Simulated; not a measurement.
# P: candidate structures, part 2 of 4

Aim: relax 3 candidate structures of P by the same steps and rank them by energy.

DFT PBEsol, scalar-relativistic, plane waves, PAW. The steps go on from the part before.

## 6. Full relaxation (candidate B)

The input, input.yaml:

```yaml
crystal:
  lattice:
    - [1.725725178, 0.9963478961, 3.1296800121]
    - [-1.725725178, 0.9963478961, 3.1296800121]
    - [0.0, -1.9926957921, 3.1296800121]
  atoms:
    - { symbol: P, position: [0.22708025, 0.22708025, 0.22708025] }
    - { symbol: P, position: [0.77291975, 0.77291975, 0.77291975] }
basis:
  ecutwfc: 420
kpoints:
  mp_grid: { grid: [21, 21, 21] }
hamiltonian:
  xc: pbesol
scf:
  occupations: { method: gaussian, width: 0.1 }
output:
  forces: true
  stress: true
  eigenvalues: true
relax:
  adjacent_minimum: "off"
  f_tol: 0.01
  max_steps: 80
  cell: { stress_tol: 0.05 }
```

Log:

```text
Warning: RAYON_NUM_THREADS=1 ignored (pool sized by the plan → 1); use --threads N
Engine: dft, x86_64-unknown-linux-gnu
Pseudopotentials: kind: paw
Pseudopotential: P, paw, valence charge 5, recommended cutoff 420 eV (normal), P.paw
Functional definition: PBEsol
  exchange = pbesol_x
  correlation = pbesol_c
Crystal: 2 atoms, lattice volume = 32.287 Å³
Basis set: ecut = 420 eV, 629 PW (Γ), exchange–correlation on 50×50×50 points (8 copies of the dense FFT grid, shifted against one another)
Bands: 9, of which v1, the nominal top of the filled ones, is band 5 counted from 1 (4 counted from 0)
Symmetry: 12 space group operations
Space group: R-3m (ITA 166), of the structure as read, at distance tolerance 3.2e-5 Å
k-points: 891 of 9261
Non-local potential: P, projectors of the file, l = 0: 2, l = 1: 2, l = 2: 2
PAW form: soft (Blöchl's): semilocal exchange-correlation on the pseudo side does not see the compensation charge
PAW frozen core: P, regenerated for the run's functional, and the local potential with it (the file was generated under x = pbe(κ = 0.804, μ = 0.2195149727645171), c = pbe(β = 0.06672455060314922))
PAW one-centre angular grid: P, 110 points (default); XC on 64 Gauss nodes
Initial density: superposition of atomic densities (neutral atoms: chi_scale 0, normalization atom), corrected by the library's trained network
Initial wavefunctions: pseudopotential atomic-orbital guess
Functional: x = pbesol(κ = 0.804, μ = 0.12345679012345678), c = pbesol(β = 0.046)
SCF iter   1: F=—  HF=-1480.113582 eV  |F-HF|=—  |Δ(HF+E_count)|=         —  Δρ=2.42e-3  dr2=2.26e-3  ethr=1.77e-3  ⟨swp⟩=6.4  Hψ=70254  notcnv=0
preconditioner: auto → none  [metal: Δε(μ)=0.009 eV  Ē_g=10.821 eV  σ=0.100 eV  W_gap=0.05  n_scr=8 (ndim 8)  ℏωp=20.7 eV  f_vac=0.000  D(μ)=0.41/eV (n_scr^D=0)  sad-step TF]
SCF iter   2: F=—  HF=-1480.112974 eV  |F-HF|=—  |Δ(HF+E_count)|=   6.08e-4  Δρ=1.29e-3  dr2=6.22e-4  ethr=2.26e-5  ⟨swp⟩=2.0  Hψ=18421  notcnv=0
SCF iter   3: F=—  HF=-1480.112883 eV  |F-HF|=—  |Δ(HF+E_count)|=   9.02e-5  Δρ=2.78e-4  dr2=4.19e-5  ethr=6.22e-6  ⟨swp⟩=2.1  Hψ=11568  notcnv=0
SCF iter   4: F=—  HF=-1480.112870 eV  |F-HF|=—  |Δ(HF+E_count)|=   1.35e-5  Δρ=6.47e-5  dr2=1.59e-6  ethr=4.19e-7  ⟨swp⟩=2.5  Hψ=12093  notcnv=0
iter 5 did not close the SCF: its close was put off for the readings that it lacked (scf_convergence_deferred on its scf_iter line)
SCF iter   5: F=-1480.112869 eV  HF=-1480.112869 eV  |F-HF|=2.50e-8  |Δ(HF+E_count)|=   8.65e-7  Δρ=1.00e-5  dr2=3.91e-8  ethr=1.59e-8  ⟨swp⟩=2.4  Hψ=12076  notcnv=0
SCF iter   6: F=-1480.112869 eV  HF=-1480.112869 eV  |F-HF|=2.74e-9  |Δ(HF+E_count)|=   1.02e-8  Δρ=3.41e-6  dr2=4.15e-9  ethr=3.91e-10  ⟨swp⟩=4.9  Hψ=47176  notcnv=0
SCF 1 converged in 6 iterations: F = -1480.112869 eV  dr2 = 4.15e-9
relax step   1: F+E_penalty+E_count = -1480.11286910 eV  Δ(F+E_penalty+E_count) = +0.000e0 eV  max|allowed force component| = 3.299e-1 eV/Å  Δτ_max = 0.0000 Å  P = -1.705 GPa  Ω = 32.287 Å³  (6 SCF iters, dr2 threshold 1.00e-7 eV, accepted)
Crystal: 2 atoms, lattice volume = 31.094 Å³
Basis set: ecut = 420 eV, 593 PW (Γ), exchange–correlation on 50×50×50 points (8 copies of the dense FFT grid, shifted against one another)
Initial density: handed on by an earlier stage of this run
Initial wavefunctions: those handed on with the density
iter 1 solved again at ethr=1.63e-5 eV; its pass at ethr=3.10e-3 eV (dr2=1.63e-3 eV) is discarded
SCF iter   1: F=—  HF=-1480.139586 eV  |F-HF|=—  |Δ(HF+E_count)|=         —  Δρ=2.85e-3  dr2=1.65e-3  ethr=1.63e-5  ⟨swp⟩=2.1  Hψ=78867  notcnv=0
preconditioner: auto → none  [metal: Δε(μ)=0.010 eV  Ē_g=11.008 eV  σ=0.100 eV  W_gap=0.06  n_scr=8 (ndim 8)  ℏωp=21.1 eV  f_vac=0.000  D(μ)=0.37/eV (n_scr^D=0)]
SCF iter   2: F=—  HF=-1480.139229 eV  |F-HF|=—  |Δ(HF+E_count)|=   3.57e-4  Δρ=1.17e-3  dr2=2.31e-4  ethr=1.63e-5  ⟨swp⟩=2.0  Hψ=11003  notcnv=0
SCF iter   3: F=—  HF=-1480.139216 eV  |F-HF|=—  |Δ(HF+E_count)|=   1.31e-5  Δρ=2.37e-4  dr2=1.02e-5  ethr=2.31e-6  ⟨swp⟩=1.1  Hψ=8156  notcnv=0
SCF iter   4: F=—  HF=-1480.139217 eV  |F-HF|=—  |Δ(HF+E_count)|=   8.28e-7  Δρ=1.69e-5  dr2=7.35e-8  ethr=1.02e-7  ⟨swp⟩=1.6  Hψ=9496  notcnv=0
iter 5 did not close the SCF: its close was put off for the readings that it lacked (scf_convergence_deferred on its scf_iter line)
SCF iter   5: F=-1480.139217 eV  HF=-1480.139217 eV  |F-HF|=6.04e-10  |Δ(HF+E_count)|=   2.20e-8  Δρ=3.04e-6  dr2=1.27e-9  ethr=7.35e-10  ⟨swp⟩=2.3  Hψ=12858  notcnv=0
SCF iter   6: F=-1480.139217 eV  HF=-1480.139217 eV  |F-HF|=2.27e-13  |Δ(HF+E_count)|=  7.03e-10  Δρ=2.24e-7  dr2=7.42e-12  ethr=1.27e-11  ⟨swp⟩=3.0  Hψ=40719  notcnv=0
SCF 2 converged in 6 iterations: F = -1480.139217 eV  dr2 = 7.42e-12
relax step   2: F+E_penalty+E_count = -1480.13921655 eV  Δ(F+E_penalty+E_count) = -2.635e-2 eV  max|allowed force component| = 1.985e-1 eV/Å  Δτ_max = 0.0265 Å  P = -0.372 GPa  Ω = 31.094 Å³  energy of the carried Pulay correction = +2.695e-4 eV  (6 SCF iters, dr2 threshold 2.00e-7 eV, accepted)
Crystal: 2 atoms, lattice volume = 31.193 Å³
Basis set: ecut = 420 eV, 609 PW (Γ), exchange–correlation on 50×50×50 points (8 copies of the dense FFT grid, shifted against one another)
iter 1 solved again at ethr=1.25e-4 eV; its pass at ethr=3.10e-3 eV (dr2=1.25e-2 eV) is discarded
SCF iter   1: F=—  HF=-1480.117895 eV  |F-HF|=—  |Δ(HF+E_count)|=         —  Δρ=7.86e-3  dr2=1.25e-2  ethr=1.25e-4  ⟨swp⟩=1.8  Hψ=79952  notcnv=0
preconditioner: auto → none  [metal: Δε(μ)=0.002 eV  Ē_g=10.882 eV  σ=0.100 eV  W_gap=0.01  n_scr=8 (ndim 8)  ℏωp=21.0 eV  f_vac=0.000  D(μ)=0.45/eV (n_scr^D=0)]
SCF iter   2: F=—  HF=-1480.114670 eV  |F-HF|=—  |Δ(HF+E_count)|=   3.23e-3  Δρ=3.44e-3  dr2=2.15e-3  ethr=1.25e-4  ⟨swp⟩=1.0  Hψ=8062  notcnv=0
SCF iter   3: F=—  HF=-1480.114133 eV  |F-HF|=—  |Δ(HF+E_count)|=   5.36e-4  Δρ=2.09e-4  dr2=5.97e-6  ethr=2.15e-5  ⟨swp⟩=2.1  Hψ=12267  notcnv=0
SCF iter   4: F=—  HF=-1480.114133 eV  |F-HF|=—  |Δ(HF+E_count)|=   2.13e-8  Δρ=1.69e-5  dr2=5.59e-8  ethr=5.97e-8  ⟨swp⟩=2.3  Hψ=12056  notcnv=0
iter 5 did not close the SCF: its close was put off for the readings that it lacked (scf_convergence_deferred on its scf_iter line)
SCF iter   5: F=-1480.114133 eV  HF=-1480.114133 eV  |F-HF|=4.11e-9  |Δ(HF+E_count)|=   9.07e-9  Δρ=4.52e-6  dr2=7.01e-9  ethr=5.59e-10  ⟨swp⟩=2.2  Hψ=12121  notcnv=0
SCF iter   6: F=-1480.114133 eV  HF=-1480.114133 eV  |F-HF|=1.82e-11  |Δ(HF+E_count)|=   1.95e-9  Δρ=7.11e-7  dr2=5.82e-11  ethr=7.01e-11  ⟨swp⟩=3.8  Hψ=43828  notcnv=0
SCF 3 converged in 6 iterations: F = -1480.114133 eV  dr2 = 5.82e-11
relax step   3: F+E_penalty+E_count = -1480.11413304 eV  Δ(F+E_penalty+E_count) = +2.508e-2 eV  max|allowed force component| = 3.525e-1 eV/Å  Δτ_max = 0.0608 Å  P = -5.487 GPa  Ω = 31.193 Å³  energy of the carried Pulay correction = +2.467e-4 eV  (6 SCF iters, dr2 threshold 2.00e-7 eV, rejected (line search))
Step cancelled. What follows is not a result of the run: it is the report of the last solve that finished, which converged after 6 SCF iterations.
Free energy (F): -1480.114133 eV
Harris-Foulkes:  -1480.114133 eV  (|F-HF|=1.82e-11)
Internal energy: -1480.111955 eV  (E = F + TS)
E sigma→0 (E₀):  -1480.113044 eV
Entropy (-TS):   -0.002178 eV (-1.089 meV/atom)
Fermi energy:    10.196676 eV
--- Per-component energies (eV) ---
  E_band       = 33.922742
  E_kinetic    = 140.334007
  E_local      = -63.215942  (includes V_loc(G=0)·N_el)
  E_nonlocal   = 67.130485
  E_hartree    = 13.404939
  E_xc         = -122.425163
  E_vxc        = -122.048191  (∫ρ·V_xc dr)
  E_paw        = -1107.973416  (= ΣΔE_a)
  E_vpaw       = -15.087491  (= ΣTr[D̂ρ^β])
  E_aug_tail   = 0.000006  (compensation charges beyond the density's cutoff)
  E_ewald      = -407.459063
  E_core_change = 0.092192  (= ΣΔE_core)
  E_smearing   = -0.002178  (= −TS)
  E_closure    = -0.000000  (closes the sum)
  Σ components = -1480.114133   (vs F -1480.114133, Δ=0.00e0)
--- Forces (eV/Å), atoms counted from 1 ---
  atom   1  P      0.00000000    -0.00000000    -0.35252973
  atom   2  P     -0.00000000     0.00000000     0.35252973
  max |Σ_I F_I| component: 1.11e-16 eV/Å
--- Stress (GPa, compression-positive) ---
       -6.922502      -0.000000      -0.000000
       -0.000000      -6.922502       0.000000
       -0.000000       0.000000      -2.725878
  P = ⅓ Tr σ = -5.5236 GPa (-55.236 kbar)
--- Band table (eV; the first three rows and the last of 891) ---
  k-point 0: bands = ["-5.9815", "7.6150", "7.6641", "7.6641", "8.0075", "13.0264", "13.8016", "13.8016", "15.4944"]
  k-point 1: bands = ["-5.9449", "6.7763", "7.6525", "7.9489", "8.4397", "13.0184", "13.7396", "13.7956", "15.2621"]
  k-point 2: bands = ["-5.8350", "5.8293", "7.6211", "7.9282", "9.0461", "12.9374", "13.4470", "13.7548", "15.0578"]
  k-point 890: bands = ["-2.9133", "-0.9181", "7.4466", "7.7737", "9.3547", "9.6382", "10.7166", "12.1734", "19.7795"]
End of that report.
Error: SIGTERM received: cancelled by the caller after 3 completed ionic steps
```

Run time: 93 s. Hardware: 1 thread of an x86-64 CPU, shared host.

It was stopped at the time limit.

## 7. Candidate C: structure listed in a database for this formula (C2/m, No. 12)

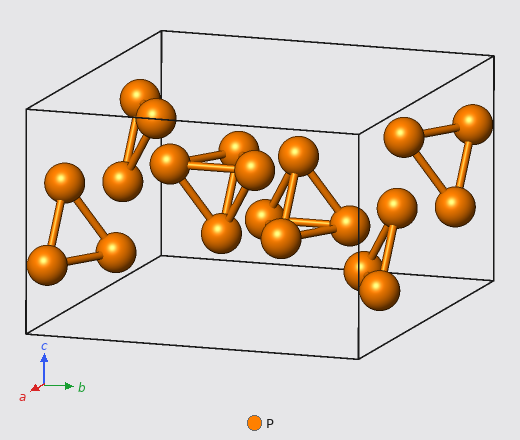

The start of candidate C, seen slightly off an axis (phosphorus orange); 1×1×1 cells, with atoms on the faces drawn twice.

```cif
data_structure
_symmetry_space_group_name_H-M 'C2/m'
_symmetry_Int_Tables_number 12
_cell_length_a 9.6559
_cell_length_b 8.5849
_cell_length_c 5.5807
_cell_angle_alpha 90.000
_cell_angle_beta 90.244
_cell_angle_gamma 90.000
_cell_volume 462.61
loop_
_atom_site_label
_atom_site_type_symbol
_atom_site_symmetry_multiplicity
_atom_site_Wyckoff_symbol
_atom_site_fract_x
_atom_site_fract_y
_atom_site_fract_z
_atom_site_occupancy
P1 P 4 i 0.84325 0.00000 0.25102 1
P2 P 4 i 0.71498 0.00000 0.57198 1
P3 P 8 j 0.64741 0.12707 0.25349 1
```

## 8. Quick check of gap, pressure and forces (candidate C)

The input, input.yaml:

```yaml
crystal:
  lattice:
    - [4.8279678941, -4.2924736644, 0.0]
    - [4.8279678941, 4.2924736644, 0.0]
    - [-0.0237225834, 0.0, 5.5806204931]
  atoms:
    - { symbol: P, position: [0.84324587, 0.84324587, 0.2510223] }
    - { symbol: P, position: [0.15675413, 0.15675413, 0.7489777] }
    - { symbol: P, position: [0.71497682, 0.71497682, 0.57198429] }
    - { symbol: P, position: [0.28502318, 0.28502318, 0.42801571] }
    - { symbol: P, position: [0.52033886, 0.77448729, 0.25348563] }
    - { symbol: P, position: [0.22551271, 0.47966114, 0.74651437] }
    - { symbol: P, position: [0.47966114, 0.22551271, 0.74651437] }
    - { symbol: P, position: [0.77448729, 0.52033886, 0.25348563] }
basis:
  ecutwfc: 420
kpoints:
  mp_grid: { grid: [4, 4, 4] }
hamiltonian:
  xc: pbesol
scf:
  occupations: { method: gaussian, width: 0.1 }
  lower_state_search: "off"
output:
  forces: true
  stress: true
  eigenvalues: true
```

Log, cut to the lines that bear on the results:

```text
[...]
SCF converged after 8 iterations
Free energy (F): -5918.485788 eV
[...]
E sigma→0 (E₀):  -5918.485788 eV
Fermi energy:    2.953681 eV
[...]
--- Forces (eV/Å), atoms counted from 1 ---
  atom   1  P      0.47974088     0.00000000    -0.17590607
  atom   2  P     -0.47974088     0.00000000     0.17590607
  atom   3  P      0.01286401     0.00000000     0.57405814
[...]
  atom   6  P      0.24939352     0.46314998     0.17878899
  atom   7  P      0.24939352    -0.46314998     0.17878899
  atom   8  P     -0.24939352    -0.46314998    -0.17878899
[...]
--- Stress (GPa, compression-positive) ---
        0.731170      -0.000000       0.039270
       -0.000000       0.721137       0.000000
        0.039270       0.000000       0.724708
  P = ⅓ Tr σ = 0.7257 GPa (7.257 kbar)
--- Band table (eV; the first three rows and the last of 24) ---
[... band rows left out ...]
[...]
```

It took 13 s on 1 thread of an x86-64 CPU, shared host; peak memory 0.5 GiB.

From the probe: pressure 0.7 GPa, largest force 0.57 eV/Å, gap on this mesh 3.09 eV. Stress or forces are large, so a loose relaxation on a coarse mesh comes first.

[end of part 2 of 4]
